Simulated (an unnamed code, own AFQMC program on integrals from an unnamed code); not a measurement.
# FeHO+ (triplet): AFQMC on the coupled-cluster ladder at distance Fe1–O2 = 1.336 Å, def2-TZVP

How near does AFQMC come to the top of the ladder for FeHO+ (triplet)?

Method: def2-TZVP, frozen cores; program: unnamed code, Gaussian basis, and an in-house AFQMC program on its integrals; all values are calculated.

Plan: PBE (unrestricted); CCSD(T) on UHF; r2SCAN (unrestricted); PBE0 (unrestricted); CCSDT(Q) on UHF; B3LYP (unrestricted); wB97M-V (unrestricted); B2PLYP (unrestricted); Phaseless AFQMC, CISD trial on UHF; CCSD(T) on ROHF; CCSDT(Q) on ROHF; Phaseless AFQMC, CISD trial on ROHF.

16 further runs of the same task are left out: 2 for a known fault of the program, 14 that didn't finish.

## 1. The geometry

The geometry derives from a PBE0/def2-TZVP stationary point (not a proven minimum). One bond is set to the value named and the two fragments are kept rigid.

3 atoms, charge 1, spin multiplicity 3.

Atoms are counted from 1 here; the program's logs count them from 0.

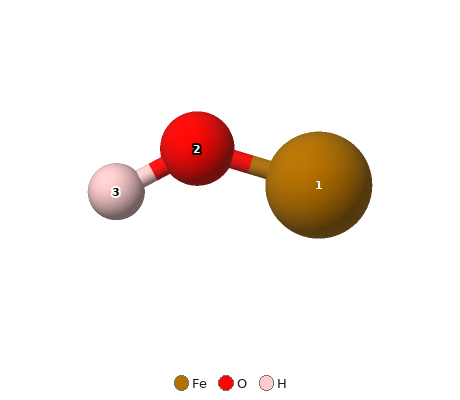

The geometry (iron orange, oxygen red, hydrogen pink); atoms are numbered from 1 in the order of the file.

## 2. PBE (unrestricted)

The input, in.yaml:

```yaml
crystal:
  periodic: [false, false, false]
  atoms:
    - {symbol: Fe, position_ang: [0.000000, 0.010387, 0.321353]}
    - {symbol: O, position_ang: [0.000000, -0.071803, -1.012116]}
    - {symbol: H, position_ang: [0.000000, 0.564257, -1.738920]}
basis:
  gaussian: {orbitals: def2-TZVP}
total_charge: 1
magnetization: {spin_polarized: true, initial_magnetization: 2}
hamiltonian: {xc: {name: PBE}}
output: {orbitals: {seedname: orbitals}}
```

Launch:

```sh
$ dft run in.yaml --threads 1 --pin off --events-out ev --progress --plain --max-ram 5632MiB --backend cpu
```

What it wrote:

```text
Functional definition: PBE
  name "PBE"
  cite "Perdew, Burke & Ernzerhof, Phys. Rev. Lett. 77, 3865 (1996) doi:10.1103/PhysRevLett.77.3865"
  parent pbe
  parameter kappa = 0.804
  parameter beta = 0.06672455060314922
  exchange = pbe_x(kappa = kappa, mu = beta*pi^2/3)
  correlation = pbe_c(beta = beta)
631 factors; their error is unknown
mean field evaluation 1: about -36403.1304 eV, gradient 1.1e2 eV
mean field evaluation 2: about -36121.2726 eV, gradient 2.8e2 eV
mean field evaluation 4: about -36421.3280 eV, gradient 5.8e1 eV
mean field evaluation 8: about -36430.1896 eV, gradient 3.2e0 eV
mean field evaluation 16: about -36430.2162 eV, gradient 1.4e-1 eV
mean field evaluation 32: about -36430.2167 eV, gradient 1.8e-4 eV
mean field evaluation 64: about -36430.2220 eV, gradient 1.8e-1 eV
mean field evaluation 96: about -36430.2216 eV, gradient 5.6e-2 eV
mean field evaluation 128: about -36324.9308 eV, gradient 1.7e2 eV
mean field evaluation 160: about -36430.2213 eV, gradient 1.4e-1 eV
mean field evaluation 192: about -36430.2302 eV, gradient 1.1e-1 eV
mean field evaluation 224: about -36430.0675 eV, gradient 4.0e-2 eV
mean field evaluation 256: about -36430.0830 eV, gradient 2.8e-2 eV
mean field evaluation 288: about -36430.0748 eV, gradient 4.0e-1 eV
mean field evaluation 320: about -36430.0911 eV, gradient 1.0e-1 eV
mean field evaluation 352: about -36421.9484 eV, gradient 3.3e1 eV
mean field evaluation 384: about -36429.6669 eV, gradient 1.1e0 eV
mean field evaluation 416: about -36430.0822 eV, gradient 1.2e-1 eV
mean field -36430.21667826 eV, -1338.7857696381 hartree, gradient 3.8e-6 eV, S^2 2.743545; 21 other end points of the search recorded, 0 dependent functions left out
reference -36430.21672220 eV, -1338.7857712531 hartree; 18, 16 occupied and 64, 66 virtual orbitals, 631 factors
Total energy: -36430.21672220 eV, -1338.7857712531 hartree
```

It took 47 s on 1 thread of AMD EPYC 7R13 (Zen 3), shared host; peak memory 0.73 GiB.

From the report: ⟨S²⟩ of the determinant 2.744 (pure triplet: 2.00). The determinant is far from a pure spin state, so its energy mixes those of several spin states (harmless only where they are near-degenerate, as at dissociation).

## 3. CCSD(T) on UHF

in.yaml, as its differences from that of step 2:

```diff
@@ -10,3 +10,2 @@
 magnetization: {spin_polarized: true, initial_magnetization: 2}
-hamiltonian: {xc: {name: PBE}}
-output: {orbitals: {seedname: orbitals}}
+correlation: {method: ccsd_t, electrons: outside_noble_gas, hamiltonian_folder: ham}
```

Launch:

```sh
$ dft run in.yaml --threads 1 --pin off --events-out ev --progress --plain --max-ram 16896MiB --backend cuda --devices 0, --max-vram 18GiB
```

What it wrote, cut to the lines that bear on the results:

```text
Functional definition: HF
  name "HF"
  cite "Fock, Z. Phys. 61, 126 (1930) doi:10.1007/BF01340294"
  parent pbe
[...]
704 factors; integrals over basis functions are off by at most 1.3e-3 eV
[...]
mean field -36392.42609832 eV, -1337.3969914408 hartree, gradient 2.8e-6 eV, S^2 2.963891; 33 other end points of the search recorded, 0 dependent functions left out
determinant -36392.42609832 eV, -1337.3969914408 hartree, with singles and doubles -36404.65983830 eV, -1337.8465730928 hartree
determinant -36392.42594461 eV, -1337.3969857923 hartree, with singles and doubles -36404.66016567 eV, -1337.8465851234 hartree
determinant -36391.92567035 eV, -1337.3786010522 hartree, with singles and doubles -36404.22749269 eV, -1337.8306846847 hartree
determinant -36391.88587415 eV, -1337.3771385687 hartree, with singles and doubles -36404.23704093 eV, -1337.8310355762 hartree
[...]
determinant -36391.92567035 eV, -1337.3786010522 hartree, with singles and doubles -36404.42277606 eV, -1337.8378612162 hartree
determinant -36391.88587415 eV, -1337.3771385687 hartree, with singles and doubles -36404.42752227 eV, -1337.8380356360 hartree
determinant -36391.76992142 eV, -1337.3728773845 hartree, with singles and doubles -36404.27571139 eV, -1337.8324566891 hartree
10 core orbitals not correlated: weight in the atoms' cores, before any rotation towards them, 0.989 or more for the frozen orbitals, at most 0.007 for the correlated occupied ones
reference -36392.42594461 eV, -1337.3969857923 hartree; 8, 6 occupied and 64, 66 virtual orbitals, 704 factors
second order -12.07555149 eV of doubles, -0.00000000 eV of singles
cycle   1  -12.31059285 eV  change   -1.1e-6 eV  update   4.8e-6
perturbative correction -0.62568323 eV, -0.0229934347 hartree
WARN: the results are in doubt because among natural orbitals the method converges to other amplitudes
Total energy: -36405.36222069 eV, -1337.8723851696 hartree
In doubt: among natural orbitals the method converges to other amplitudes
```

It took 48 s on 1 × NVIDIA H100 80GB HBM3 with 1 thread of AMD EPYC 7R13 (Zen 3), shared host; peak host memory 0.88 GiB.

From the report: ⟨S²⟩ of the determinant 2.964 (pure triplet: 2.00); correlation -12.9363 eV; T1 0.040; largest double amplitude 0.09. The determinant is far from a pure spin state, so its energy mixes those of several spin states (harmless only where they are near-degenerate, as at dissociation). The program marks this result as in doubt; its last lines say why.

This run also writes the integrals to the folder ham.

## 4. r2SCAN (unrestricted)

in.yaml, as its differences from that of step 3:

```diff
@@ -10,2 +10,2 @@
 magnetization: {spin_polarized: true, initial_magnetization: 2}
-correlation: {method: ccsd_t, electrons: outside_noble_gas, hamiltonian_folder: ham}
+hamiltonian: {xc: {name: r2SCAN}}
```

Launch:

```sh
$ dft run in.yaml --threads 1 --pin off --events-out ev --progress --plain --max-ram 5632MiB --backend cpu
```

What it wrote, cut to the lines that bear on the results:

```text
Functional definition: r2SCAN
  name "r2SCAN"
  cite "Furness, Kaplan, Ning, Perdew & Sun, J. Phys. Chem. Lett. 11, 8208 (2020) doi:10.1021/acs.jpclett.0c02405"
  cite "Furness, Kaplan, Ning, Perdew & Sun, J. Phys. Chem. Lett. 11, 9248 (2020) doi:10.1021/acs.jpclett.0c03077"
  parent r2scan
[...]
631 factors; their error is unknown
[...]
mean field -36437.15772036 eV, -1339.0408482305 hartree, gradient 6.8e-6 eV, S^2 2.850337; 20 other end points of the search recorded, 0 dependent functions left out
reference -36437.15773668 eV, -1339.0408488305 hartree; 18, 16 occupied and 64, 66 virtual orbitals, 631 factors
Total energy: -36437.15773668 eV, -1339.0408488305 hartree
```

It took 2.1 min on 1 thread of AMD EPYC 7R13 (Zen 3), shared host; peak memory 0.73 GiB.

From the report: ⟨S²⟩ of the determinant 2.850 (pure triplet: 2.00). The determinant is far from a pure spin state, so its energy mixes those of several spin states (harmless only where they are near-degenerate, as at dissociation).

## 5. PBE0 (unrestricted)

in.yaml, as its differences from that of step 4:

```diff
@@ -10,2 +10,3 @@
 magnetization: {spin_polarized: true, initial_magnetization: 2}
-hamiltonian: {xc: {name: r2SCAN}}
+hamiltonian: {xc: {name: PBE0}}
+output: {orbitals: {seedname: orbitals}}
```

Launched as before.

What it wrote, cut to the lines that bear on the results:

```text
Functional definition: PBE0
  name "PBE0"
  cite "Adamo & Barone, J. Chem. Phys. 110, 6158 (1999) doi:10.1063/1.478522"
  cite "Perdew, Burke & Ernzerhof, Phys. Rev. Lett. 77, 3865 (1996) doi:10.1103/PhysRevLett.77.3865"
  parent pbe
[...]
726 factors; their error is unknown
[...]
mean field -36430.21830306 eV, -1338.7858293488 hartree, gradient 4.7e-6 eV, S^2 2.829163; 16 other end points of the search recorded, 0 dependent functions left out
reference -36430.21833559 eV, -1338.7858305441 hartree; 18, 16 occupied and 64, 66 virtual orbitals, 726 factors
Total energy: -36430.21833559 eV, -1338.7858305441 hartree
```

It took 54 s on 1 thread of AMD EPYC 7R13 (Zen 3), shared host; peak memory 0.73 GiB.

From the report: ⟨S²⟩ of the determinant 2.829 (pure triplet: 2.00). The determinant is far from a pure spin state, so its energy mixes those of several spin states (harmless only where they are near-degenerate, as at dissociation).

## 6. CCSDT(Q) on UHF

in.yaml, as its differences from that of step 5:

```diff
@@ -10,3 +10,2 @@
 magnetization: {spin_polarized: true, initial_magnetization: 2}
-hamiltonian: {xc: {name: PBE0}}
-output: {orbitals: {seedname: orbitals}}
+correlation: {method: ccsdt_q, electrons: outside_noble_gas}
```

Launch:

```sh
$ dft run in.yaml --threads 1 --pin off --events-out ev --progress --plain --max-ram 16896MiB --backend cuda --devices 0, --max-vram 18GiB
```

What it wrote, cut to the lines that bear on the results:

```text
Functional definition: HF
  name "HF"
  cite "Fock, Z. Phys. 61, 126 (1930) doi:10.1007/BF01340294"
  parent pbe
[...]
1212 factors; integrals over basis functions are off by at most 2.1e-7 eV
[...]
mean field -36392.42612602 eV, -1337.3969924590 hartree, gradient 2.6e-6 eV, S^2 2.963891; 33 other end points of the search recorded, 0 dependent functions left out
determinant -36392.42612602 eV, -1337.3969924590 hartree, with singles and doubles -36404.66023814 eV, -1337.8465877868 hartree
determinant -36392.42597230 eV, -1337.3969868099 hartree, with singles and doubles -36404.66047963 eV, -1337.8465966611 hartree
determinant -36391.92569776 eV, -1337.3786020594 hartree, with singles and doubles -36404.22825088 eV, -1337.8307125476 hartree
determinant -36391.88590173 eV, -1337.3771395822 hartree, with singles and doubles -36404.23734089 eV, -1337.8310465994 hartree
[...]
determinant -36391.88590173 eV, -1337.3771395822 hartree, with singles and doubles -36404.42755204 eV, -1337.8380367300 hartree
determinant -36391.76994986 eV, -1337.3728784297 hartree, with singles and doubles -36404.27573475 eV, -1337.8324575477 hartree
10 core orbitals not correlated: weight in the atoms' cores, before any rotation towards them, 0.989 or more for the frozen orbitals, at most 0.007 for the correlated occupied ones
reference -36392.42597230 eV, -1337.3969868099 hartree; 8, 6 occupied and 64, 66 virtual orbitals, 1212 factors
second order -12.07556907 eV of doubles, -0.00000000 eV of singles
cycle   1  -11.47986439 eV  change    6.0e-1 eV  update   1.4e-1
[...]
cycle  10  -13.37398286 eV  change    1.0e-7 eV  update   1.2e-6
perturbative correction -0.28248482 eV, -0.0103811255 hartree
WARN: the results are in doubt because among natural orbitals the method converges to other amplitudes
Total energy: -36406.08243998 eV, -1337.8988527403 hartree
In doubt: among natural orbitals the method converges to other amplitudes
```

Run time: 3 min. Hardware: 1 × NVIDIA H100 80GB HBM3 with 1 thread of AMD EPYC 7R13 (Zen 3), shared host; peak host memory 1.4 GiB.

From the report: ⟨S²⟩ of the determinant 2.964 (pure triplet: 2.00); correlation -13.6565 eV; T1 0.046; largest double amplitude 0.35. The determinant is far from a pure spin state, so its energy mixes those of several spin states (harmless only where they are near-degenerate, as at dissociation). The program marks this result as in doubt; its last lines say why.

## 7. B3LYP (unrestricted)

in.yaml, as its differences from that of step 6:

```diff
@@ -10,2 +10,2 @@
 magnetization: {spin_polarized: true, initial_magnetization: 2}
-correlation: {method: ccsdt_q, electrons: outside_noble_gas}
+hamiltonian: {xc: {name: B3LYP}}
```

Launch:

```sh
$ dft run in.yaml --threads 1 --pin off --events-out ev --progress --plain --max-ram 5632MiB --backend cpu
```

What it wrote, cut to the lines that bear on the results:

```text
Functional definition: B3LYP
  name "B3LYP"
  cite "Stephens, Devlin, Chabalowski & Frisch, J. Phys. Chem. 98, 11623 (1994) doi:10.1021/j100096a001"
  cite "Becke, Phys. Rev. A 38, 3098 (1988) doi:10.1103/PhysRevA.38.3098"
  cite "Lee, Yang & Parr, Phys. Rev. B 37, 785 (1988) doi:10.1103/PhysRevB.37.785"
  cite "Vosko, Wilk & Nusair, Can. J. Phys. 58, 1200 (1980) doi:10.1139/p80-159"
[...]
708 factors; their error is unknown
[...]
mean field -36439.37115218 eV, -1339.1221903498 hartree, gradient 5.6e-6 eV, S^2 2.797627; 18 other end points of the search recorded, 0 dependent functions left out
reference -36439.37134312 eV, -1339.1221973666 hartree; 18, 16 occupied and 64, 66 virtual orbitals, 708 factors
Total energy: -36439.37134312 eV, -1339.1221973666 hartree
```

Run time: 61 s. Hardware: 1 thread of AMD EPYC 7R13 (Zen 3), shared host; peak memory 0.73 GiB.

From the report: ⟨S²⟩ of the determinant 2.798 (pure triplet: 2.00). The determinant is far from a pure spin state, so its energy mixes those of several spin states (harmless only where they are near-degenerate, as at dissociation).

## 8. wB97M-V (unrestricted)

in.yaml, as its differences from that of step 7:

```diff
@@ -10,2 +10,3 @@
 magnetization: {spin_polarized: true, initial_magnetization: 2}
-hamiltonian: {xc: {name: B3LYP}}
+hamiltonian: {xc: {name: wB97M-V}}
+output: {orbitals: {seedname: orbitals}}
```

Same command.

What it wrote, cut to the lines that bear on the results:

```text
Functional definition: wB97M-V
  name "wB97M-V"
  cite "Mardirossian & Head-Gordon, J. Chem. Phys. 144, 214110 (2016) doi:10.1063/1.4952647"
  cite "Becke, J. Chem. Phys. 107, 8554 (1997) doi:10.1063/1.475007"
  cite "Vydrov & Van Voorhis, J. Chem. Phys. 133, 244103 (2010) doi:10.1063/1.3521275"
  # Of w^i u^j: cxij and so on, Table III.
[...]
  gx(w, u) = 1 - cx + cx01*u + cx10*w
  gss(w, u) = css00 + css04*u^4 + css10*w + css20*w^2 + css43*w^4*u^3
  gos(w, u) = cos00 + cos10*w + (cos20 + cos21*u)*w^2 + (cos60 + cos61*u)*w^6
[...]
      + integral(e_c_pw_mod_opposite_spin*gos(b97_w_opposite, b97_u_opposite)) + vv10(b, c)
686 factors; their error is unknown
124 factors; integrals over basis functions are off by at most 6.3e-5 eV
[...]
mean field -36435.76659170 eV, -1338.9897251955 hartree, gradient 3.2e-6 eV, S^2 2.705657; 20 other end points of the search recorded, 0 dependent functions left out
reference -36435.76663464 eV, -1338.9897267734 hartree; 18, 16 occupied and 64, 66 virtual orbitals, 686 factors
Total energy: -36435.76663464 eV, -1338.9897267734 hartree
```

Wall time 3.3 min (1 thread of AMD EPYC 7R13 (Zen 3), shared host); peak memory 1.6 GiB.

From the report: ⟨S²⟩ of the determinant 2.706 (pure triplet: 2.00). The determinant is far from a pure spin state, so its energy mixes those of several spin states (harmless only where they are near-degenerate, as at dissociation).

## 9. B2PLYP (unrestricted)

in.yaml, as its differences from that of step 8:

```diff
@@ -10,3 +10,3 @@
 magnetization: {spin_polarized: true, initial_magnetization: 2}
-hamiltonian: {xc: {name: wB97M-V}}
-output: {orbitals: {seedname: orbitals}}
+hamiltonian: {xc: {name: B2PLYP}}
+correlation: {electrons: outside_noble_gas}
```

The command is unchanged.

What it wrote, cut to the lines that bear on the results:

```text
Functional definition: B2PLYP
  name "B2PLYP"
  cite "Grimme, J. Chem. Phys. 124, 034108 (2006) doi:10.1063/1.2148954"
  cite "Becke, Phys. Rev. A 38, 3098 (1988) doi:10.1103/PhysRevA.38.3098"
  cite "Lee, Yang & Parr, Phys. Rev. B 37, 785 (1988) doi:10.1103/PhysRevB.37.785"
[...]
704 factors; integrals over basis functions are off by at most 1.3e-3 eV
[...]
mean field -36424.96752684 eV, -1338.5928668815 hartree, gradient 2.6e-11 eV, S^2 2.895159; 20 other end points of the search recorded, 0 dependent functions left out
10 core orbitals not correlated: weight in the atoms' cores, before any rotation towards them, 0.990 or more for the frozen orbitals, at most 0.006 for the correlated occupied ones
reference -36424.96764613 eV, -1338.5928712654 hartree; 8, 6 occupied and 64, 66 virtual orbitals, 704 factors
second order -15.65528646 eV of doubles, -0.00000000 eV of singles
Total energy: -36429.19457347 eV, -1338.7482079802 hartree
```

Wall time 2.1 min (1 thread of AMD EPYC 7R13 (Zen 3), shared host); peak memory 1.6 GiB.

From the report: ⟨S²⟩ of the determinant 2.895 (pure triplet: 2.00). The determinant is far from a pure spin state, so its energy mixes those of several spin states (harmless only where they are near-degenerate, as at dissociation).

## 10. Phaseless AFQMC, CISD trial on UHF

It reads the integrals that the CCSD(T) run on this determinant wrote.

Launch:

```sh
$ afqmc ham --method phaseless --trial cisd --walkers 2600 --populations 20 --least-time 60 --time-step 0.005 --steps-per-block 50 --equilibration-blocks 40 --max-blocks 4000 --target-error 0.00022 --factor-cut 1e-05 --start spin_pure --seed 6124 --release-times 0.24,0.6,1.2,1.8,2.6 --release-step 0.04 --release-every 3 --taylor-order 6
```

What it wrote:

```text
orbitals 72  electrons 8 6  factors 596 of 704
reference energy -1337.39698579 Eh
CCSD correlation -0.45240559 Eh in 30 cycles, weight of the determinant in the CISD state 0.8178
energy of the start -1337.827471 Eh
 block  time / (1/Eh)  mean weight  energy / Eh
     1     0.250  0.9999  -1337.836171
     2     0.500  0.9994  -1337.846200
     3     0.750  0.9998  -1337.853529
     4     1.000  1.0001  -1337.855783
     5     1.250  1.0002  -1337.858155
     6     1.500  0.9996  -1337.857701
     7     1.750  0.9992  -1337.860019
     8     2.000  1.0002  -1337.860515
     9     2.250  0.9998  -1337.861657
    10     2.500  1.0009  -1337.860278
    11     2.750  0.9993  -1337.862493
    13     3.250  0.9997  -1337.858801
    15     3.750  0.9997  -1337.860647
    17     4.250  0.9998  -1337.858612
    19     4.750  1.0001  -1337.860458
    21     5.250  1.0000  -1337.859187
    23     5.750  1.0007  -1337.861935
    25     6.250  1.0000  -1337.863679
    27     6.750  0.9998  -1337.863464
    29     7.250  1.0000  -1337.859524
    31     7.750  1.0003  -1337.859211
    33     8.250  1.0004  -1337.859014
    35     8.750  1.0000  -1337.856646
    37     9.250  1.0003  -1337.857618
    39     9.750  0.9997  -1337.860307
    41    10.250  1.0001  -1337.861430
    43    10.750  1.0001  -1337.860356
    45    11.250  1.0004  -1337.863514
    47    11.750  1.0008  -1337.861554
    49    12.250  0.9998  -1337.860613
    51    12.750  1.0001  -1337.859965
    53    13.250  1.0006  -1337.859218
    55    13.750  1.0008  -1337.859850
    57    14.250  0.9999  -1337.858919
    59    14.750  0.9993  -1337.859701
    61    15.250  0.9997  -1337.861144
    63    15.750  0.9993  -1337.856990
    65    16.250  1.0003  -1337.859627
    67    16.750  1.0008  -1337.857414
    69    17.250  1.0005  -1337.859984
    71    17.750  1.0004  -1337.857727
    73    18.250  1.0002  -1337.860356
    75    18.750  0.9992  -1337.860888
    77    19.250  1.0000  -1337.857082
    79    19.750  1.0004  -1337.858342
    81    20.250  1.0006  -1337.857082
    83    20.750  1.0005  -1337.858979
    85    21.250  0.9998  -1337.859153
    87    21.750  0.9996  -1337.858244
    89    22.250  1.0000  -1337.856977
    91    22.750  1.0001  -1337.861388
    93    23.250  0.9994  -1337.860151
    95    23.750  1.0010  -1337.860575
    97    24.250  1.0009  -1337.859465
    99    24.750  0.9998  -1337.858507
   101    25.250  0.9996  -1337.858760
   103    25.750  0.9993  -1337.855977
   105    26.250  1.0007  -1337.858869
   107    26.750  1.0005  -1337.860873
   109    27.250  1.0003  -1337.860991
   111    27.750  0.9995  -1337.860944
   113    28.250  0.9993  -1337.858656
   115    28.750  0.9996  -1337.857110
error from the spread of 20 populations
released: time / (1/Eh)  energy / Eh  error  mean overlap
  0.24  -1337.860044  0.000333  0.9948
  0.60  -1337.859936  0.000327  0.9925
  1.20  -1337.859960  0.000687  0.9865
  1.80  -1337.860844  0.000787  0.9911
  2.60  -1337.858955  0.001271  1.0172
energy -1337.859265 +/- 0.000391 Eh
```

Energy -36405.0052 ± 0.0106 eV. Caveats: constraint bias not in the error; error above the target; other amplitudes.

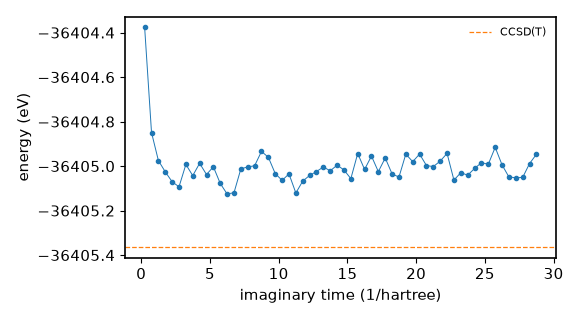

Block energies along the walk.

[end of part 1 of 2]
